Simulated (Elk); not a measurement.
## Cost against accuracy in the optics of AlP

Aim: to see which settings the spectrum of AlP depends on, and what each costs. The cell comes from an older database entry, whose edges can differ from later determinations, mostly by under a per cent.

Main program and level: Elk 11.2.3 (patched build); DFT, PBE, all-electron APW+lo, Dirac cores, scalar-relativistic bands, independent-particle optical response without local fields.

The database entry behind the starting cell differs from later determinations by our own check (0.1 to 0.3 % short, probably kX units), so it need not match the best structure at ambient conditions.

**1. The structure**

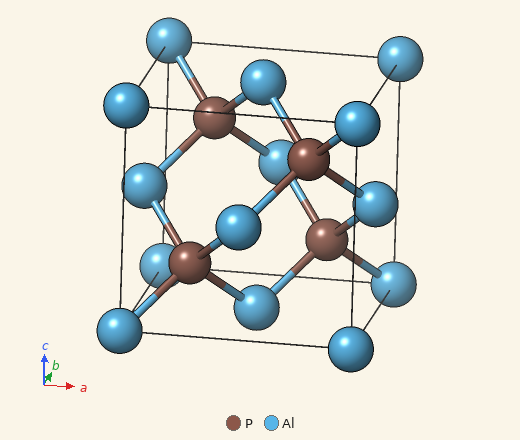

Start, viewed slightly off an axis; phosphorus brown, aluminium blue. This picture shows the conventional cell, with its axes. Bonds to atoms that aren't drawn are left out. Some periodic images of atoms are drawn too.

**2. Ground state**

First the ground state: is it a metal or has it a gap?

This step: DFT, PBE, all-electron APW+lo, Dirac cores, scalar-relativistic bands, ground state (Elk 11.2.3 (patched build)).

elk.in reads:

```
tasks
  0
  120

xctype
  20

nempty
  12

lorbcnd
  .true.

rgkmax
  7.0

swidth
  0.0018375

maxscl
  100

epsengy
  1e-05

sppath
  './'

avec
  0.000000000000 5.150448552668 5.150448552668
  5.150448552668 0.000000000000 5.150448552668
  5.150448552668 5.150448552668 0.000000000000

atoms
  2
  'P.in'
  1
  0.750000000000 0.750000000000 0.750000000000   0.000 0.000 0.000
  'Al.in'
  1
  0.000000000000 0.000000000000 0.000000000000   0.000 0.000 0.000

ngridk
  11 11 11
```

Launch:

```console
OMP_NUM_THREADS=4 elk
```

Numbers of over 12 decimals in the logs are rounded to 6 here.

Log:

```text
┌─────────────────────────┐
│ Elk code version 11.2.3 │
└─────────────────────────┘

All units are atomic (Hartree, Bohr, etc.)

┌─────────────────────────────────────────────────┐
│ Ground-state run starting from atomic densities │
└─────────────────────────────────────────────────┘

Lattice vectors :
   0.000000000       5.150448553       5.150448553
   5.150448553       0.000000000       5.150448553
   5.150448553       5.150448553       0.000000000

Reciprocal lattice vectors :
 -0.6099648645      0.6099648645      0.6099648645
[...]
species : 1 (P)
   atom 1                    :    13.49551023     (  0.3187587204E-03)
  species : 2 (Al)
   atom 1                    :    11.28497422     (  0.4737277317E-03)
 total in muffin-tins        :    24.78048445
 total calculated charge     :    27.99906421
 total charge                :    28.00000000
 error                       :   0.9357947924E-03

┌──────────────────────────────┐
│ Self-consistent loop stopped │
└──────────────────────────────┘

Warning : core states of species 1 leak from the muffin-tin :   0.3187587204E-03

Warning : core states of species 2 leak from the muffin-tin :   0.4737277317E-03

Wrote STATE.OUT
[key lines of the parts left out:]
total energy                :     -584.96648117709
```

It took 13 s on 4 threads of Arm Neoverse V2, shared host; peak memory 0.09 GiB; 47 s of CPU time.

Read-outs, printed or worked out from the files:

| Item | Value |
| --- | --- |
| total energy | -585.0 Ha |
| Fermi energy | 5.159 eV |
| DOS at the Fermi level | 3.88e-8 states/eV/cell |
| gap on the k-mesh | 1.631 eV |
| direct gap on the mesh | 3.344 eV |

There is a gap, 1.63 eV on this mesh (points off the mesh can give less), so no carriers' term is needed.

**3. Independent particles**

The spectrum is a sum over vertical transitions between filled and empty bands at the fixed density, so many empty bands are needed.

This step: DFT, PBE, all-electron APW+lo, Dirac cores, scalar-relativistic bands, independent-particle optical response without local fields (Elk 11.2.3 (patched build)).

elk.in, as its differences from that of step 2:

```diff
@@ -1,4 +1,6 @@
 tasks
-  0
-  120
+  121
+
+optcomp
+  1 1
 
@@ -17,9 +19,7 @@
 swidth
-  0.0018375
+  0.0055124
 
-maxscl
-  100
-
-epsengy
-  1e-05
+wplot
+  400 100 0
+  0.0 0.51449
```

Launch:

```console
OMP_NUM_THREADS=4 elk
```

Log:

```text
┌─────────────────────────────────┐
│ Elk code version 11.2.3 started │
└─────────────────────────────────┘

Info(readinput): the functional depends on the density's gradient
 muffin-tin radial points multiplied by    2.00000
 (not where nrmtscf is given)

┌────────────────────┐
│ Current task : 121 │
└────────────────────┘

Info(findsymcrys): atomic basis shift (lattice) :
  0.2500000000      0.2500000000      0.2500000000
See GEOMETRY.OUT for new atomic positions

Info(dielectric):
 dielectric tensor written to EPSILON_ij.OUT
 optical conductivity written to SIGMA_ij.OUT
 for components
  i = 1, j = 1

┌──────────────────┐
│ Elk code stopped │
└──────────────────┘
```

Elapsed: 1 s, on 4 threads; peak memory 0.04 GiB; 4.2 s of CPU time.

This step gave:

- electronic dielectric constant ε∞, mean over x, y and z (by symmetry where fewer were run): 8.591
- main peak of Im epsilon, first axis: 4.509 eV

Values under the direct gap are tails of Lorentzian lines. Table of Im ε, E ∥ x by photon energy; read off at these points:

```csv
photon energy (eV),"Im ε, E ∥ x"
0.0,0
1.0,0.106
2.0,0.300
3.0,1.08
4.0,14.3
4.5,26.0
5.0,19.0
5.6,16.6
6.0,8.51
7.0,4.97
8.0,3.83
9.0,2.14
10.0,1.40
11.0,0.712
12.0,0.639
13.0,0.342
```

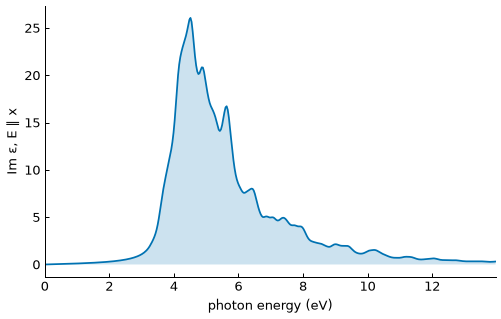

Im ε, E ∥ x, plotted against photon energy.

The Im ε, E ∥ x has its highest peak at 4.51 eV. 

**4. RPA with local fields with scissors of 1.5 eV**

Local fields let the induced charge screen the field inside the cell, which as a rule lowers ε, most along directions where the density is uneven.

This step: DFT, PBE, all-electron APW+lo, Dirac cores, scalar-relativistic bands, RPA, optical limit (Elk 11.2.3 (patched build)).

elk.in, as its differences from that of step 3:

```diff
@@ -1,3 +1,9 @@
 tasks
-  121
+  320
+
+fxctype
+  1
+
+gmaxrf
+  2.0
 
@@ -25,2 +31,5 @@
 
+scissor
+  0.055124
+
 sppath
```

Launch:

```console
OMP_NUM_THREADS=4 elk
```

Log:

```text
┌─────────────────────────────────┐
│ Elk code version 11.2.3 started │
└─────────────────────────────────┘

Info(readinput): the functional depends on the density's gradient
 muffin-tin radial points multiplied by    2.00000
 (not where nrmtscf is given)

┌────────────────────┐
│ Current task : 320 │
└────────────────────┘

Info(findsymcrys): atomic basis shift (lattice) :
  0.2500000000      0.2500000000      0.2500000000
See GEOMETRY.OUT for new atomic positions

Info(tddftlr):
 Dielectric tensor written to EPSILON_TDDFT_ij.OUT
 Inverse written to EPSINV_TDDFT_ij.OUT
 Macroscopic part written to EPSM_TDDFT_ij.OUT
 for components
  i = 1, j = 1

 Faraday angle parameters Δδ and Δβ written to FARADAY.OUT
 MOKE Kerr angle written to KERR_TDDFT.OUT
 Magnetic linear dichroism (MLD) spectrum written to MLD.OUT

 Note that the q-vector is zero and therefore the head of the
 tensor is a 3 × 3 matrix and the wings are 3 × ngrf matrices

┌──────────────────┐
│ Elk code stopped │
└──────────────────┘
```

Wall time 69 s (4 threads); peak memory 0.06 GiB; 4.4 min of CPU time.

This step gave:

| Item | Value |
| --- | --- |
| electronic dielectric constant ε∞, mean over x, y and z (by symmetry where fewer were run) | 6.167 |
| main peak of Im epsilon, first axis | 6.034 eV |

The runs together. Table of Im ε by photon energy; read off at these points:

```csv
photon energy (eV),base run,RPA with local fields with scissors of 1.5 eV
0.0,0,-
1.0,0.106,0.0373
2.0,0.300,0.0883
3.0,1.08,0.184
4.0,14.3,0.456
4.5,26.0,0.929
5.0,19.0,3.65
5.6,16.6,14.9
6.0,8.51,20.8
7.0,4.97,11.7
8.0,3.83,7.06
9.0,2.14,4.70
10.0,1.40,2.52
11.0,0.712,2.35
12.0,0.639,1.72
13.0,0.342,0.991
```

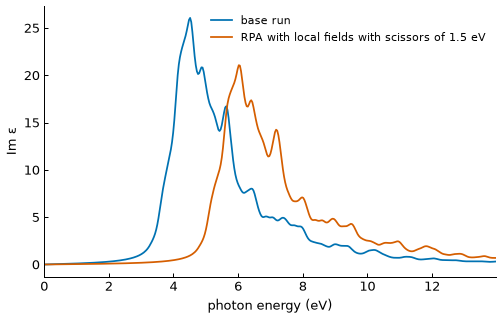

Im ε, plotted against photon energy.

ε∞ goes from 8.59 to 6.17 and the main peak goes from 4.51 to 6.03 eV, at 5.9 times the base run's time with the bands' step included (this step alone took 69 s, against 1 s). Kernel and scissors change together here, so their effects are mixed.

**5. RPA with local fields with scissors of 2 eV**

elk.in, as its differences from that of step 4:

```diff
@@ -32,3 +32,3 @@
 scissor
-  0.055124
+  0.073499
```

Launch:

```console
OMP_NUM_THREADS=4 elk
```

Log:

```text
┌─────────────────────────────────┐
│ Elk code version 11.2.3 started │
└─────────────────────────────────┘

Info(readinput): the functional depends on the density's gradient
 muffin-tin radial points multiplied by    2.00000
 (not where nrmtscf is given)

┌────────────────────┐
│ Current task : 320 │
└────────────────────┘

Info(findsymcrys): atomic basis shift (lattice) :
  0.2500000000      0.2500000000      0.2500000000
See GEOMETRY.OUT for new atomic positions

Info(tddftlr):
 Dielectric tensor written to EPSILON_TDDFT_ij.OUT
 Inverse written to EPSINV_TDDFT_ij.OUT
 Macroscopic part written to EPSM_TDDFT_ij.OUT
 for components
  i = 1, j = 1

 Faraday angle parameters Δδ and Δβ written to FARADAY.OUT
 MOKE Kerr angle written to KERR_TDDFT.OUT
 Magnetic linear dichroism (MLD) spectrum written to MLD.OUT

 Note that the q-vector is zero and therefore the head of the
 tensor is a 3 × 3 matrix and the wings are 3 × ngrf matrices

┌──────────────────┐
│ Elk code stopped │
└──────────────────┘
```

Run time: 70 s. Hardware: 4 threads; peak memory 0.06 GiB; 4.4 min of CPU time.

Numbers from this step:

| Quantity | Value |
| --- | --- |
| electronic dielectric constant ε∞, mean over x, y and z (by symmetry where fewer were run) | 5.824 |
| main peak of Im epsilon, first axis | 6.534 eV |

The runs together. The Im ε by photon energy; read off at these points:

```csv
photon energy (eV),base run,RPA with local fields with scissors of 2 eV
0.00,0,-
0.50,0.0493,0.0143
1.00,0.106,0.0295
1.50,0.182,0.0468
2.00,0.300,0.0679
2.50,0.518,0.0950
3.00,1.08,0.133
3.50,4.22,0.189
4.00,14.3,0.281
4.50,26.0,0.460
5.00,19.0,0.932
5.50,14.8,3.65
5.63,16.7,6.10
6.00,8.51,11.5
6.50,7.56,20.9
7.00,4.97,16.2
7.50,4.65,11.8
8.00,3.83,8.14
8.50,2.24,7.10
9.00,2.14,4.63
9.50,1.68,4.72
10.00,1.40,4.31
10.50,1.07,2.53
11.00,0.712,2.27
11.50,0.622,2.37
12.00,0.639,1.53
12.50,0.453,1.74
13.00,0.342,1.02
13.50,0.333,1.00
```

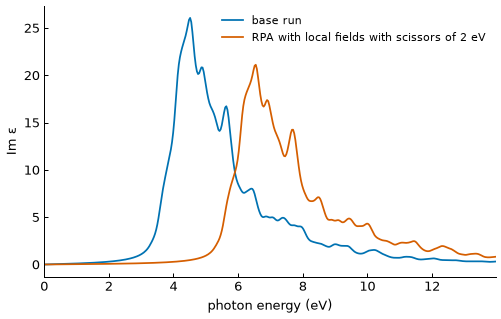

Im ε, plotted against photon energy.

ε∞ goes from 8.59 to 5.82 and the main peak goes from 4.51 to 6.53 eV, at 6.0 times the base run's time with the bands' step included (this step alone took 70 s, against 1 s). Kernel and scissors change together here, so their effects are mixed.

**6. RPA with local fields with scissors of 3 eV**

The induced potential is part of this response.

elk.in, as its differences from that of step 5:

```diff
@@ -32,3 +32,3 @@
 scissor
-  0.073499
+  0.110248
```

Launch:

```console
OMP_NUM_THREADS=4 elk
```

Log:

```text
┌─────────────────────────────────┐
│ Elk code version 11.2.3 started │
└─────────────────────────────────┘

Info(readinput): the functional depends on the density's gradient
 muffin-tin radial points multiplied by    2.00000
 (not where nrmtscf is given)

┌────────────────────┐
│ Current task : 320 │
└────────────────────┘

Info(findsymcrys): atomic basis shift (lattice) :
  0.2500000000      0.2500000000      0.2500000000
See GEOMETRY.OUT for new atomic positions

Info(tddftlr):
 Dielectric tensor written to EPSILON_TDDFT_ij.OUT
 Inverse written to EPSINV_TDDFT_ij.OUT
 Macroscopic part written to EPSM_TDDFT_ij.OUT
 for components
  i = 1, j = 1

 Faraday angle parameters Δδ and Δβ written to FARADAY.OUT
 MOKE Kerr angle written to KERR_TDDFT.OUT
 Magnetic linear dichroism (MLD) spectrum written to MLD.OUT

 Note that the q-vector is zero and therefore the head of the
 tensor is a 3 × 3 matrix and the wings are 3 × ngrf matrices

┌──────────────────┐
│ Elk code stopped │
└──────────────────┘
```

Elapsed: 73 s, on 4 threads; peak memory 0.05 GiB; 4.5 min of CPU time.

Numbers from this step:

| Property | Result |
| --- | --- |
| electronic dielectric constant ε∞, mean over x, y and z (by symmetry where fewer were run) | 5.264 |
| main peak of Im epsilon, first axis | 7.534 eV |

The runs together. The Im ε by photon energy; read off at these points:

```csv
photon energy (eV),base run,RPA with local fields with scissors of 3 eV
0.0,0,-
1.0,0.106,0.0195
2.0,0.300,0.0431
3.0,1.08,0.0779
4.0,14.3,0.140
4.5,26.0,0.195
5.0,19.0,0.287
5.6,16.6,0.523
6.0,8.51,0.939
7.0,4.97,11.4
7.5,4.65,20.9
8.0,3.83,16.2
9.0,2.14,8.18
10.0,1.40,4.67
11.0,0.712,4.35
12.0,0.639,2.29
13.0,0.342,1.55
```

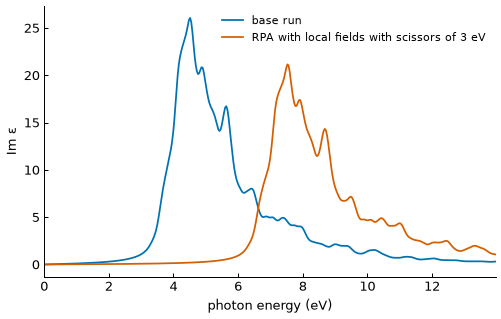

Im ε, plotted against photon energy.

ε∞ goes from 8.59 to 5.26 and the main peak goes from 4.51 to 7.53 eV, at 6.2 times the base run's time with the bands' step included (this step alone took 73 s, against 1 s). Kernel and scissors change together here, so their effects are mixed.

**7. Runs side by side**

Times include the step that made the bands; memory is that of the last step alone.

Times are for 4 threads of Arm Neoverse V2, shared host. The runs compared:

```csv
no.,run,"electronic dielectric constant ε∞, mean over x, y and z (by symmetry where fewer were run)","main peak of Im epsilon, first axis (eV)",time,memory (GiB)
1,independent particles,8.591,4.509,14 s,0.04
2,RPA with local fields with scissors of 1.5 eV,6.167,6.034,82 s,0.06
3,RPA with local fields with scissors of 2 eV,5.824,6.534,83 s,0.06
4,RPA with local fields with scissors of 3 eV,5.264,7.534,85 s,0.05
```

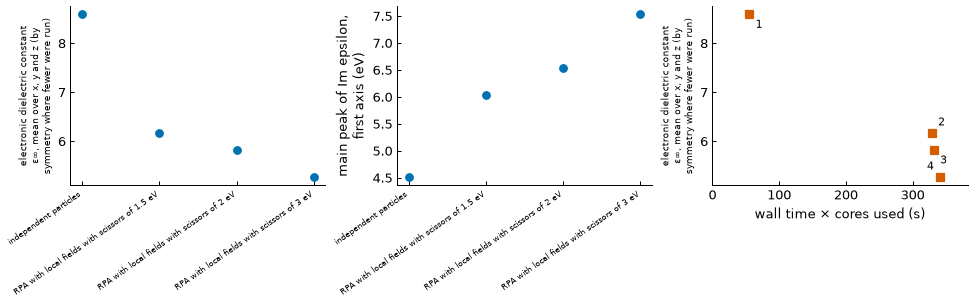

The series as plots; the last panel sets the first result against cost, with the runs numbered as in the table.

**8. Outcome**

| Item | Value |
| --- | --- |
| electronic dielectric constant ε∞, mean over x, y and z (by symmetry where fewer were run) (independent particles) | 8.59 |
| main peak of Im epsilon, first axis | 4.51 eV |

In words: ε∞ moves most in “RPA with local fields with scissors of 3 eV” (-39 %), “RPA with local fields with scissors of 2 eV” (-32 %) and “RPA with local fields with scissors of 1.5 eV” (-28 %). On the mesh the gap is 1.63 eV and the least direct gap 3.34 eV, so on this mesh the band edges lie at different points. Across the runs of step 7 the electronic dielectric constant ε∞, mean over x, y and z (by symmetry where fewer were run) runs from 5.26 (RPA with local fields with scissors of 3 eV) to 8.59 (independent particles), while the wall time spans a factor of 6.2. In the base spectrum excitons and phonon-assisted transitions are missing, and so are local fields; PBE gaps are as a rule too small, which pulls the onset down and ε∞ up. The sum runs over mesh points, so small or evenly spaced maxima can still be ripples of the mesh.

[Machine, clock and banner lines and Python warnings are left out of the logs.]

[Logs are printed without paths, hosts, clocks, repeated set-up lines and the standing remarks that a program may print on its own settings, such as how far it seeks lower states.]

[Hosts, paths, dates, database ids (printed as entryN), source tags and the programs' standing remarks are cut or masked in the printed files.]
